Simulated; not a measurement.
# HfO2: energy landscapes

The task, for HfO2: break the symmetry and see whether a relaxation comes back.

Computed with an electronic-structure code (DFT PBE, scalar-relativistic, plane waves, PAW, unless a step's input says otherwise).

2 further runs of the same task are left out: 1 that didn't finish, 1 set aside as unsound or not needed.

## 1. The system as given

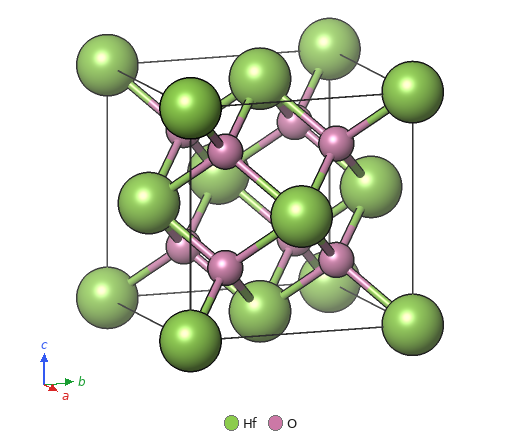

Start, viewed slightly off an axis; hafnium green, oxygen pink. Atoms on the faces are drawn again on the opposite ones. The cell drawn here is the conventional one.

Structure file:

```
CELL_PARAMETERS angstrom
0.00000 2.54881 2.54881
2.54881 0.00000 2.54881
2.54881 2.54881 0.00000
ATOMIC_POSITIONS crystal
Hf 0.00000 0.00000 0.00000
O 0.25000 0.25000 0.25000
O 0.75000 0.75000 0.75000
```

It is the result of an earlier relaxation at this level (volume 11.04 Å³/atom; gap on the mesh: 3.75 eV).

## 2. The undisturbed cell

Input file input.yaml:

```yaml
crystal:
  lattice:
    - [0.0, 2.548805761, 2.548805761]
    - [2.548805761, 0.0, 2.548805761]
    - [2.548805761, 2.548805761, 0.0]
  atoms:
    - { symbol: Hf, position: [0.0, 0.0, 0.0] }
    - { symbol: O, position: [0.25, 0.25, 0.25] }
    - { symbol: O, position: [0.75, 0.75, 0.75] }
basis:
  ecutwfc: 420
kpoints:
  mp_grid: { grid: [8, 8, 8] }
hamiltonian:
  xc: pbe
scf:
  occupations: { method: gaussian, width: 0.05 }
output:
  forces: true
  stress: true
  eigenvalues: true
```

Started as:

```bash
> dft run input.yaml --threads 1 --pin off --max-ram 2560MiB --backend cpu --events-out ev --progress --plain --runs-dir out
```

Log (excerpt; [...] marks lines left out):

```text
Warning: RAYON_NUM_THREADS=1 ignored (pool sized by the plan → 1); use --threads N
[...]
Pseudopotentials: kind: paw
Pseudopotential: Hf, paw, valence charge 26, recommended cutoff 420 eV (normal), Hf.paw
Pseudopotential: O, paw, valence charge 6, recommended cutoff 420 eV (normal), O.paw
Functional definition: PBE
[...]
Crystal: 3 atoms, lattice volume = 33.116 Å³
Basis set: ecut = 420 eV, 645 PW (Γ), exchange–correlation on 50×50×50 points (8 copies of the dense FFT grid, shifted against one another)
Bands: 23, of which v1, the nominal top of the filled ones, is band 19 counted from 1 (18 counted from 0)
Symmetry: 48 space group operations
Space group: Fm-3m (ITA 225), of the structure as read, at distance tolerance 3.2e-5 Å
[...]
SCF iter   7: F=-16861.410123 eV  HF=-16861.410123 eV  |F-HF|=7.95e-9  |Δ(HF+E_count)|=   3.20e-9  Δρ=6.96e-6  dr2=1.27e-8  ethr=2.63e-10  ⟨swp⟩=4.6  Hψ=2596  notcnv=0
[...]
SCF converged after 7 iterations
Free energy (F): -16861.410123 eV
[...]
E sigma→0 (E₀):  -16861.410123 eV
Fermi energy:    17.602092 eV
[...]
--- Forces (eV/Å), atoms counted from 1 ---
  atom   1  Hf    -0.00000000     0.00000000     0.00000000
  atom   2  O     -0.00000000     0.00000000     0.00000000
  atom   3  O      0.00000000     0.00000000     0.00000000
[...]
--- Stress (GPa, compression-positive) ---
       -0.003482      -0.000000       0.000000
        0.000000      -0.003482       0.000000
       -0.000000      -0.000000      -0.003482
  P = ⅓ Tr σ = -0.0035 GPa (-0.035 kbar)
--- Band table (eV; the first three rows and the last of 29) ---
[... band rows left out ...]
[...]
```

It took 1.3 s on 1 thread of Arm Neoverse V2, shared host; peak memory 0.29 GiB.

Reference values: F = -16861.4101 eV; pressure 0.00 GPa; largest force 0.000 eV/Å; gap on the mesh 3.75 eV.

## 3. Breaking the symmetry

Atom 3 moved 0.75 Å. Displacements in the unstrained cell, with the mean shift removed:

| atom | ux (Å) | uy (Å) | uz (Å) |
| --- | --- | --- | --- |
| Hf1 | -0.237 | 0.057 | 0.057 |
| O2 | -0.237 | 0.057 | 0.057 |
| O3 | 0.473 | -0.114 | -0.115 |

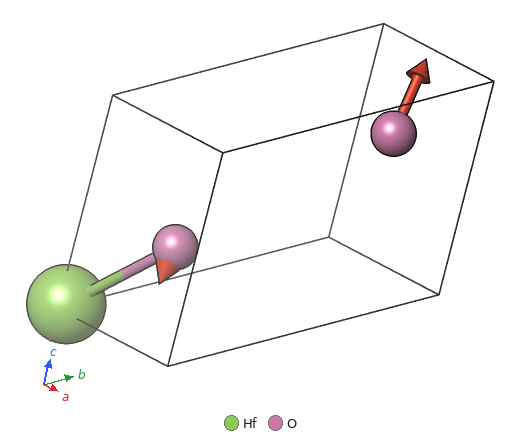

The displacements as arrows, enlarged. Each atom of the cell is drawn once.

## 4. Single point of the disturbed structure

Edit input.yaml of step 2 so:

```diff
@@ -6,5 +6,5 @@
   atoms:
-    - { symbol: Hf, position: [0.0, 0.0, 0.0] }
-    - { symbol: O, position: [0.25, 0.25, 0.25] }
-    - { symbol: O, position: [0.75, 0.75, 0.75] }
+    - { symbol: Hf, position: [0.0688421817, -0.0463334395, -0.0464775288] }
+    - { symbol: O, position: [0.3188421817, 0.2036665605, 0.2035224712] }
+    - { symbol: O, position: [0.6123156367, 0.8426668791, 0.8429550575] }
 basis:
```

Started as:

```bash
> dft run input.yaml --threads 1 --pin off --max-ram 2560MiB --backend cpu --events-out ev --progress --plain --runs-dir out
```

Log (excerpt; [...] marks lines left out):

```text
Warning: RAYON_NUM_THREADS=1 ignored (pool sized by the plan → 1); use --threads N
[...]
[... 4 set-up lines as earlier in the session ...]
[...]
Crystal: 3 atoms, lattice volume = 33.116 Å³
[...]
Fermi energy:    17.749694 eV
[...]
--- Forces (eV/Å), atoms counted from 1 ---
  atom   1  Hf     3.89115868    -6.94226199    -6.93002407
  atom   2  O      8.34734622    -1.04094158    -1.04472532
  atom   3  O    -12.23858215     7.98319559     7.97474128
[...]
--- Stress (GPa, compression-positive) ---
       69.923014     -13.652608     -13.578119
      -13.652615      50.119337      52.571480
      -13.578127      52.571480      50.079186
  P = ⅓ Tr σ = 56.7072 GPa (567.072 kbar)
--- Band table (eV; the first three rows and the last of 260) ---
[... band rows left out ...]
[...]
```

Wall time 16 s (1 thread of Arm Neoverse V2, shared host); peak memory 0.45 GiB.

(Continued in part 2 of 4.)
